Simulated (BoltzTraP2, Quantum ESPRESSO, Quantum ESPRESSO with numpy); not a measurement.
## GaN: polar coupling, polarons and model mobilities

Estimate the carrier mobilities of GaN from masses, dielectric constants, phonons and deformation potentials.

Main program and level: Quantum ESPRESSO 7.5; DFT PBEsol, scalar-relativistic, plane waves, PseudoDojo norm-conserving pseudopotentials.

### Step 1. The structure

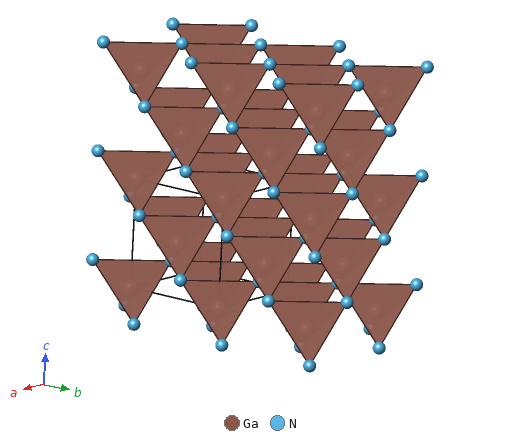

Start, viewed from a free direction; gallium brown, nitrogen blue. 1×2×2 cells are drawn. This picture shows the conventional cell, with its axes. Some periodic images of atoms are drawn too.

As a file:

```cif
data_structure
_symmetry_space_group_name_H-M 'F-43m'
_symmetry_Int_Tables_number 216
_cell_length_a 4.5070
_cell_length_b 4.5070
_cell_length_c 4.5070
_cell_angle_alpha 90.000
_cell_angle_beta 90.000
_cell_angle_gamma 90.000
_cell_volume 91.55
loop_
_atom_site_label
_atom_site_type_symbol
_atom_site_symmetry_multiplicity
_atom_site_Wyckoff_symbol
_atom_site_fract_x
_atom_site_fract_y
_atom_site_fract_z
_atom_site_occupancy
Ga1 Ga 4 a 0.00000 0.00000 0.00000 1
N1 N 4 d 0.25000 0.25000 0.75000 1
```

### Step 2. Ground state

The self-consistent density of the unstrained cell, on which its band runs build.

Contents of scf.in:

```
&CONTROL
  calculation = 'scf'
  prefix      = 'x'
  outdir      = './tmp'
  pseudo_dir  = './pseudo'
  tprnfor     = .true.
  tstress     = .true.
/
&SYSTEM
  ibrav       = 0
  nat         = 2
  ntyp        = 2
  ecutwfc     = 84.0
  occupations = 'fixed'
  nbnd        = 11
/
&ELECTRONS
  conv_thr         = 1.0d-12
  mixing_beta      = 0.7
  electron_maxstep = 100
/
ATOMIC_SPECIES
 Ga     69.7230  Ga.upf
 N      14.0070  N.upf
CELL_PARAMETERS angstrom
     0.000000000    2.253501000    2.253501000
     2.253501000    0.000000000    2.253501000
     2.253501000    2.253501000    0.000000000
ATOMIC_POSITIONS crystal
 Ga     0.000000000   0.000000000   0.000000000
 N      0.250000000   0.250000000   0.250000000
K_POINTS automatic
 10 10 10 0 0 0
```

Command:

```console
$ OMP_NUM_THREADS=1 mpirun -n 8 pw.x -nk 8 -in scf.in > scf.out
```

The program printed:

```text
Program PWSCF v.7.5

     This program is part of the open-source Quantum ESPRESSO suite
     for quantum simulation of materials; please cite
         "P. Giannozzi et al., J. Phys.:Condens. Matter 21 395502 (2009);
         "P. Giannozzi et al., J. Phys.:Condens. Matter 29 465901 (2017);
         "P. Giannozzi et al., J. Chem. Phys. 152 154105 (2020);
     in publications or presentations arising from this work. More details at

     Message from routine setup:
[...]
Total force =     0.000000     Total SCF correction =     0.000000

     Computing stress (Cartesian axis) and pressure

          total   stress  (Ry/bohr**3)                   (kbar)     P=       -9.31
  -0.00006328  -0.00000000  -0.00000000           -9.31       -0.00       -0.00
  -0.00000000  -0.00006328  -0.00000000           -0.00       -9.31       -0.00
  -0.00000000   0.00000000  -0.00006328           -0.00        0.00       -9.31

     Writing all to output data dir ./tmp/x.save/ :
     XML data file, charge density, pseudopotentials, collected wavefunctions

   JOB DONE.
[key lines of the parts left out:]
!    total energy              =    -173.46066011 Ry
convergence has been achieved in  14 iterations
```

Wall time 9 s (8 MPI ranks of AMD EPYC 7R43, shared host); peak memory 0.08 GiB.

Numbers from this step:

| Property | Result |
| --- | --- |
| free energy | -2360.0525 eV |
| energy per atom | -1180.0263 eV |
| volume per atom | 11.44 Å³ |
| pressure | -0.931 GPa |
| gap on the ground-state mesh | 1.705 eV |

At this level the gap is 1.71 eV on the k-mesh of the self-consistent run, which can miss the band edges.

### Step 3. Curvature at the band edges

The curvature is taken from levels at small steps around each extremum, in 13 directions and at two step lengths.

Contents of bands.in:

```
&CONTROL
  verbosity = 'high'
  calculation = 'bands'
  prefix      = 'x'
  outdir      = './tmp'
  pseudo_dir  = './pseudo'
/
&SYSTEM
  nbnd = 17
  ibrav       = 0
  nat         = 2
  ntyp        = 2
  ecutwfc     = 84.0
  occupations = 'fixed'
/
&ELECTRONS
  diago_full_acc = .true.
  diago_thr_init = 1.0d-9
  conv_thr         = 1.0d-12
  mixing_beta      = 0.7
  electron_maxstep = 100
/
ATOMIC_SPECIES
 Ga     69.7230  Ga.upf
 N      14.0070  N.upf
CELL_PARAMETERS angstrom
     0.000000000    2.253501000    2.253501000
     2.253501000    0.000000000    2.253501000
     2.253501000    2.253501000    0.000000000
ATOMIC_POSITIONS crystal
 Ga     0.000000000   0.000000000   0.000000000
 N      0.250000000   0.250000000   0.250000000
K_POINTS crystal
 106
   0.000000000  0.000000000  0.000000000 1
   0.000000000  0.002869247  0.002869247 1
   0.002869247  0.000000000  0.002869247 1
   0.002869247  0.002869247  0.000000000 1
   0.002028864  0.002028864  0.004057727 1
  -0.002028864  0.002028864  0.000000000 1
   0.002028864  0.004057727  0.002028864 1
  -0.002028864  0.000000000  0.002028864 1
      [... 98 more points cut here ...]
```

Command:

```console
$ OMP_NUM_THREADS=1 mpirun -n 8 pw.x -nk 8 -in bands.in > bands.out
```

The program printed:

```text
[banner, memory and clock lines left out]
Program PWSCF v.7.5

     Atomic positions and unit cell read from directory:
     ./tmp/x.save/

     Message from routine setup:
     using ibrav=0 with symmetry is DISCOURAGED, use correct ibrav instead

     G-vector sticks info

     bravais-lattice index     =            0
     lattice parameter (alat)  =       6.0224  a.u.
     unit-cell volume          =     154.4542 (a.u.)^3
     number of atoms/cell      =            2
     number of atomic types    =            2
     number of electrons       =        18.00
[...]
k = 0.0041-0.0000 0.0000 (  1989 PWs)   bands (ev):

    -5.4495  -3.0922  -3.0922  -3.0922  -2.7794  -2.7794  10.4540  10.4553
[...]
29.1287

          k =-0.0000 0.0041 0.0000 (  1989 PWs)   bands (ev):

[...]
29.1287

          k =-0.0000-0.0000 0.0041 (  1989 PWs)   bands (ev):

[...]
29.1287

     [... levels at further points cut ...]
          k = 0.0088-0.0088-0.0088 (  1989 PWs)   bands (ev):

    -5.4479  -3.0920  -3.0920  -3.0916  -2.7795  -2.7795  10.4298  10.4538
    10.4538  12.1826  20.6922  20.7047  20.7047  27.8562  29.0712  29.0712
    29.1152

     XML data file, pseudopotentials, collected wavefunctions
```

The job ended after 6.7 s (8 MPI ranks; peak memory 0.08 GiB; 51 s of CPU time).

Numbers from this step:

| Item | Value |
| --- | --- |
| gap | 1.705 eV |
| least direct gap at the extrema | 1.705 eV |

Principal masses from central differences at 0.008 and 0.03 1/Å; none where several bands meet, where no mass tensor could be fitted or where the gap at the point is too small for a parabola; 0.04 and 0.08 1/Å away from Γ, where the plane-wave count jumps with k. Band extrema:

```csv
band,point,k1,k2,k3,valleys in the zone,degeneracy,E - E_VBM (eV),direct gap there (eV),m1 (m_e),m2 (m_e),m3 (m_e),DOS mass of one valley (m_e),conductivity mass (m_e),non-parabolicity (1/eV)
conduction,Γ,0,0,0,1,1,1.705,1.705,0.154,0.154,0.154,0.154,0.154,-
valence,Γ,0,0,0,1,3,0,1.705,-,-,-,-,-,-
```

The refined gap is 1.705 eV, within a few meV of the value on the ground-state mesh. The valence top is threefold here, which spin–orbit coupling would split.

### Step 4. Linear response at Γ

Polar scattering is set by the two dielectric constants and the longitudinal optical modes, which linear response at the zone centre gives.

Contents of ph.in:

```
phonons
&INPUTPH
  prefix = 'x'
  outdir = './tmp'
  fildyn = 'g.dyn'
  tr2_ph = 1.0d-16
  epsil  = .true.
/
0.000000000 0.000000000 0.000000000
```

scf.in is that of step 2.

Command:

```console
$ OMP_NUM_THREADS=1 mpirun -n 8 ph.x -nk 8 -in ph.in > ph.out
```

The program printed:

```text
[banner, memory and clock lines left out]
Program PHONON v.7.5

     ./tmp/x.save/

     IMPORTANT: XC functional enforced from input :
     Exchange-correlation= PBESOL
                           (   1   4  10   8   0   0   0)
     Any further DFT definition will be discarded
     Please, verify this is what you really want

     G-vector sticks info

     Reading collected, re-writing distributed wavefunctions in ./tmp/

     Number and degeneracy of irreps per q-point
       N         xq(1)         xq(2)         xq(3)   N irreps
[...]
freq (    1) =      -0.550049 [THz] =     -18.347673 [cm-1]
     freq (    2) =      -0.550049 [THz] =     -18.347673 [cm-1]
     freq (    3) =      -0.550049 [THz] =     -18.347673 [cm-1]
     freq (    4) =      15.931446 [THz] =     531.415833 [cm-1]
     freq (    5) =      15.931446 [THz] =     531.415833 [cm-1]
     freq (    6) =      15.931446 [THz] =     531.415833 [cm-1]
 **************************************************************************

     Mode symmetry, T_d (-43m)  point group:

     freq (   1-   3) =        -18.3  [cm-1]   --> T_2  G_15 P_4   I+R
     freq (   4-   6) =        531.4  [cm-1]   --> T_2  G_15 P_4   I+R
```

It took 63 s on 8 MPI ranks; peak memory 0.27 GiB.

Numbers from this step:

```
Γ frequencies : -18.35, -18.35, -18.35, 531.4, 531.4, 531.4 cm⁻¹ (negative: imaginary), no sum rule, no LO-TO term
Γ symmetry    : T_2 G_15 P_4 I+R, T_2 G_15 P_4 I+R, T_2 G_15 P_4 I+R, T_2 G_15 P_4 I+R, T_2 G_15 P_4 I+R, T_2 G_15 P_4 I+R
```

ε∞:

```
6.11 0.00 0.00
0.00 6.11 0.00
0.00 0.00 6.11
```

Born charge (rows field, columns displacement), before the sum rule (e), principal values of the symmetric part by kind of site:

```csv
atom,atoms with these values,low,middle,high,mean
Ga1,1,2.68,2.68,2.68,2.68
N2,1,-2.68,-2.68,-2.68,-2.68
```

In full for Ga1:

```
2.68 0.00 0.00
0.00 2.68 0.00
0.00 0.00 2.68
```

Normalised displacements of the dynamical-matrix file; no sum rule. Modes at Γ, with each element's share of the kinetic energy (negative means imaginary):

```csv
mode,frequency (cm⁻¹),symmetry,Ga %,N %
1,-18.3,T_2 G_15 P_4 I+R,83,17
2,-18.3,T_2 G_15 P_4 I+R,83,17
3,-18.3,T_2 G_15 P_4 I+R,83,17
4,531.4,T_2 G_15 P_4 I+R,17,83
5,531.4,T_2 G_15 P_4 I+R,17,83
6,531.4,T_2 G_15 P_4 I+R,17,83
```

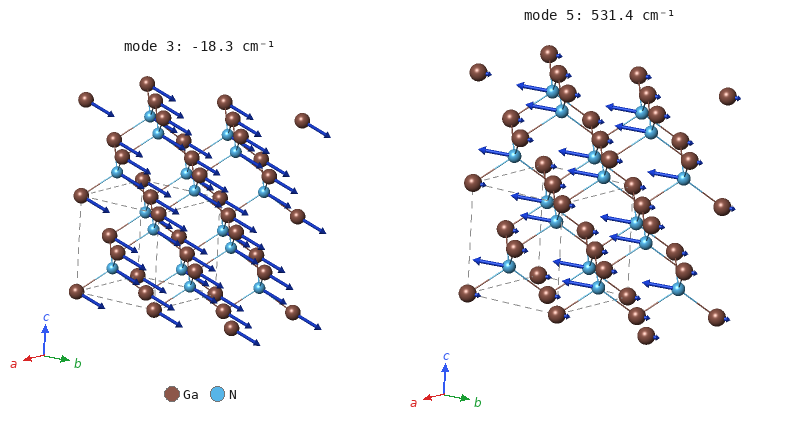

Displacement patterns of modes 3 and 5 at Γ; arrows are exaggerated. Bonds to atoms that aren't drawn are left out. 1×2×2 conventional cells are drawn. Some periodic images of atoms are drawn too.

### Step 5. dynmat.x

The dynamical matrix is diagonalised with the sum rule, and the modes' dipoles give the ionic part of the static constant.

Contents of dynmat.in:

```
&INPUT
  fildyn = 'g.dyn'
  asr    = 'simple'
  fileig = 'dynmat.eig'
  lperm  = .true.
/
```

Command:

```console
$ dynmat.x -in dynmat.in > dynmat.out
```

The program printed:

```text
[banner, memory and clock lines left out]
Program DYNMAT v.7.5

     Reading Dynamical Matrix from file g.dyn
     ...Force constants read
     ...epsilon and Z* read
     A direction for q was not specified:TO-LO splitting will be absent

     Polarizability (A^3 units)
     multiply by 0.369742 for Clausius-Mossotti correction
         9.313959    0.000000    0.000000
         0.000000    9.313959    0.000000
         0.000000    0.000000    9.313959

     IR activities are in (D/A)^2/amu units

# mode   [cm-1]    [THz]      IR
    1     -0.00   -0.0000    0.0000
    2     -0.00   -0.0000    0.0000
    3     -0.00   -0.0000    0.0000
    4    532.11   15.9523   14.1787
    5    532.11   15.9523   14.1787
    6    532.11   15.9523   14.1787

Electronic dielectric permittivity tensor (relative, adimensional)
[...]
... with zone-center polar mode contributions
[...]
-0.000000   10.780188    0.000000
         0.000000    0.000000   10.780188
```

Elapsed: 0.83 s, on 1 thread; peak memory 0.27 GiB.

Numbers from this step:

* frequencies: 0, 0, 0, 532.1, 532.1, 532.1 cm⁻¹

Unit eigenvectors of the mass-weighted matrix after the sum rule; no LO-TO term. The modes at Γ (shares of kinetic energy by element, %):

```csv
mode,frequency (cm⁻¹),symmetry,Ga %,N %
1,0.0,T_2 G_15 P_4 I+R,83,17
2,0.0,T_2 G_15 P_4 I+R,83,17
3,0.0,T_2 G_15 P_4 I+R,83,17
4,532.1,T_2 G_15 P_4 I+R,17,83
5,532.1,T_2 G_15 P_4 I+R,17,83
6,532.1,T_2 G_15 P_4 I+R,17,83
```

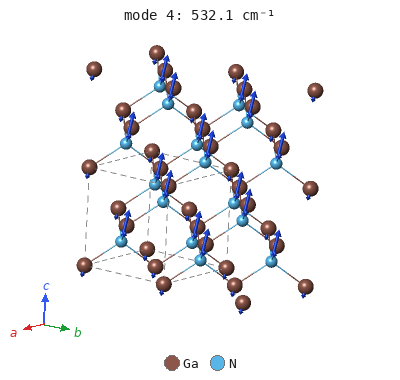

Displacement patterns of mode 4 at Γ; arrows are exaggerated. Bonds to atoms that aren't drawn are left out. 1×2×2 conventional cells are drawn. Some periodic images of atoms are drawn too.

Each mode apart, no LO-TO term. Lines of the infrared spectrum (strongest = 100):

```csv
position (cm⁻¹),lines merged,label,"IR intensity, relative"
532,3,T_2 G_15 P_4 I+R,100
```

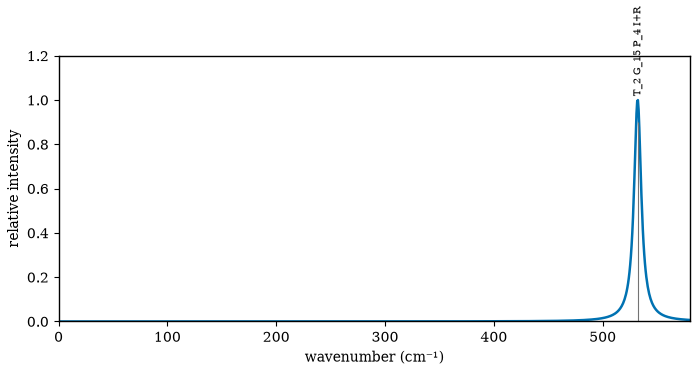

The infrared spectrum, broadened with Lorentzians of width 8 cm⁻¹; bars mark the lines.

ε₀ (ions relaxed, fixed cell):

```
10.78  0.00  0.00
 0.00 10.78  0.00
 0.00  0.00 10.78
```

### Step 6. Zone-centre modes with the field of longitudinal waves

Contents of dynmat.in:

```
&INPUT
  fildyn = 'g.dyn'
  asr    = 'simple'
  fileig = 'dynmat.eig'
  q(1)   = 1.0
  q(2)   = 0.0
  q(3)   = 0.0
/
```

Command:

```console
$ dynmat.x -in dynmat.in > dynmat.out
```

The program printed:

```text
[banner, memory and clock lines left out]
Program DYNMAT v.7.5

     Reading Dynamical Matrix from file g.dyn
     ...Force constants read
     ...epsilon and Z* read

     Polarizability (A^3 units)
     multiply by 0.369742 for Clausius-Mossotti correction
         9.313959    0.000000    0.000000
         0.000000    9.313959    0.000000
         0.000000    0.000000    9.313959

     IR activities are in (D/A)^2/amu units

# mode   [cm-1]    [THz]      IR
    1     -0.00   -0.0000    0.0000
    2      0.00    0.0000    0.0000
    3      0.00    0.0000    0.0000
    4    532.11   15.9523   14.1787
    5    532.11   15.9523   14.1787
    6    706.58   21.1827   14.1787
```

Run time: 0.85 s. Hardware: 1 thread; peak memory 0.27 GiB.

Numbers from this step:

```yaml
frequencies: 0, 0, 0, 532.1, 532.1, 706.6 cm⁻¹
```

### Step 7. Models fed with these numbers

The masses and dielectric data now enter closed formulas: Feynman's polaron for polar coupling.

This step: DFT PBEsol, scalar-relativistic, plane waves, PseudoDojo norm-conserving pseudopotentials (Quantum ESPRESSO with numpy post-processing).

This step gave:

```
electron hydrogenic level          : 18.1 meV, effective-mass donor or acceptor, conductivity mass and static constant
electron bohr radius               : 37 Å
hole hydrogenic level              : 106 meV, effective-mass donor or acceptor, conductivity mass and static constant
hole bohr radius                   : 6.31 Å
Fröhlich estimate of the gap shift : -121.4 meV, zero-point, weak-coupling estimate
Wannier exciton binding            : 48, 15.4 meV, with eps_inf and with eps_static
```

Isotropic Froehlich model, one effective LO mode; binding, v, w, mass and radius near 0 K, while the mobility takes v and w at 300 K. Polarons, by row:

```csv
carrier,Froehlich alpha,alpha hw (meV),Feynman binding energy (meV),v,w,model mass v²/w² (band masses),radius (Å),Hellwarth mobility at 300 K (cm²/Vs)
electron,0.347,30.4,30.6,2.98,2.9,1.06,73.2,1230
hole,1.04,91,92.6,3.06,2.81,1.19,13.9,60.2
```

Polar modes alone. The electron mobility, Hellwarth polaron by temperature:

```csv
temperature (K),"electron mobility, Hellwarth polaron (cm²/Vs)"
100,4.2e5
150,20400
200,4820
300,1230
400,638
500,435
700,280
```

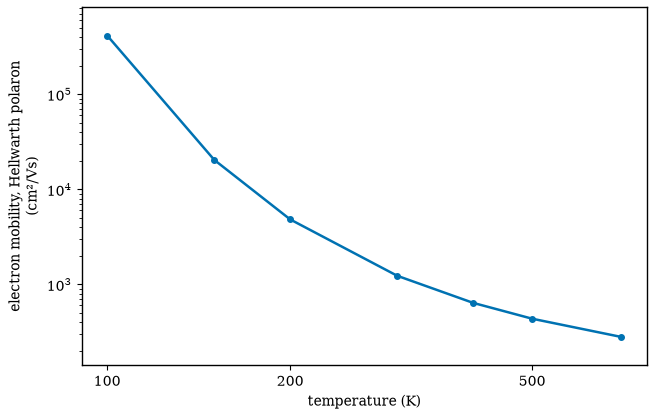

Electron mobility, Hellwarth polaron, plotted against temperature.

Polar modes alone. Table of hole mobility, Hellwarth polaron by temperature:

```csv
temperature (K),"hole mobility, Hellwarth polaron (cm²/Vs)"
100,20600
150,1000
200,237
300,60.2
400,31.4
500,21.4
700,13.9
```

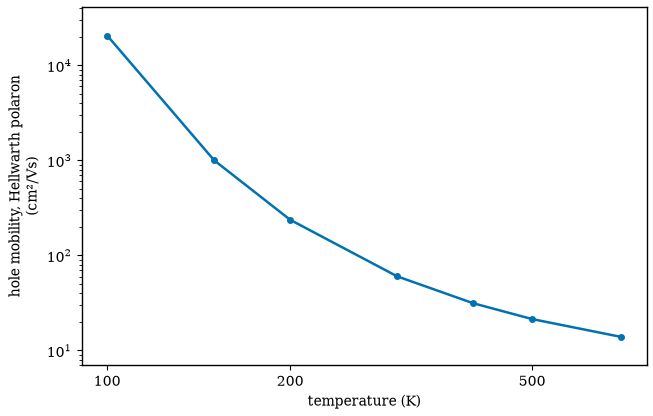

Hole mobility, Hellwarth polaron, plotted against temperature.

Formulas: α = (e²/4πε₀ħ)(1/ε∞ − 1/ε₀)√(m/2ħω) with the density-of-states mass of one valley; Feynman's variational v and w at temperature (Ōsaka), with Hellwarth's mobility on the conductivity mass; acoustic rate ∝ D² kT g(E)/C; Brooks–Herring impurities; elastic rates added at each energy, and the polar term solved with its in-scattering on Rode's ladder of energies E ± ħω; hydrogenic level 13.6 eV · m/ε₀² on the conductivity mass.

The models took:

| Quantity | Value |
| --- | --- |
| masses from | DFT PBEsol, scalar-relativistic, plane waves, PseudoDojo norm-conserving pseudopotentials  |
| coupling from | DFT PBEsol, scalar-relativistic, plane waves, PseudoDojo norm-conserving pseudopotentials  |
| ε∞ | 6.114  |
| ε static | 10.78  |
| LO energy | 87.6 meV, effective (Hellwarth-Biaggio B) |
| electron DOS mass | 0.154 m_e, one valley and band |
| electron conductivity mass | 0.154 m_e |
| electron valleys or bands | 1  |
| hole DOS mass | 1.38 m_e, one valley and band |
| hole conductivity mass | 0.904 m_e |
| hole valleys or bands | 3  |

### Step 8. Results

| Property | Result |
| --- | --- |
| electron polaron | α = 0.347, binding 30.6 meV, Hellwarth mobility (polar modes) 1230 cm²/Vs at 300 K |
| hole polaron | α = 1.04, binding 92.6 meV, Hellwarth mobility (polar modes) 60.2 cm²/Vs at 300 K |
| electron hydrogenic level | 18.1 meV, effective-mass donor or acceptor, conductivity mass and static constant |
| electron bohr radius | 37 Å |
| hole hydrogenic level | 106 meV, effective-mass donor or acceptor, conductivity mass and static constant |
| hole bohr radius | 6.31 Å |
| Fröhlich estimate of the gap shift | -121.4 meV, zero-point, weak-coupling estimate |
| Wannier exciton binding | 48, 15.4 meV, with eps_inf and with eps_static |

**Reading.** The electron couples weakly to the polar modes (α under 1), and a band picture holds. The hole couples with intermediate strength, and forms a large polaron of raised mass. No relaxation-time mobility is given for the electron: no elastic constants were obtained for the acoustic part. No relaxation-time mobility is given for the hole: no elastic constants were obtained for the acoustic part. The continuum model cannot tell whether a carrier traps itself on a few atoms, as holes do in many halides and oxides. These are closed-form models on parabolic, isotropic bands, good for trends. They leave out intervalley, optical deformation and piezoelectric scattering, so where polar coupling is weak the mobilities can be several times too high, for holes up to ten times. Semilocal functionals usually give gaps that are too small, and light masses that are too light along with them. Spin–orbit coupling is left out, which can shift and split bands of the heavier elements.

[Launcher and loader lines and one remark on files are left out of these logs.]

[Logs are printed without paths, hosts, clocks, repeated set-up lines and the standing remarks that a program may print on its own settings, such as how far it seeks lower states.]

[Hosts, paths, dates, database ids (printed as entryN), source tags and the programs' standing remarks are cut or masked in the printed files.]
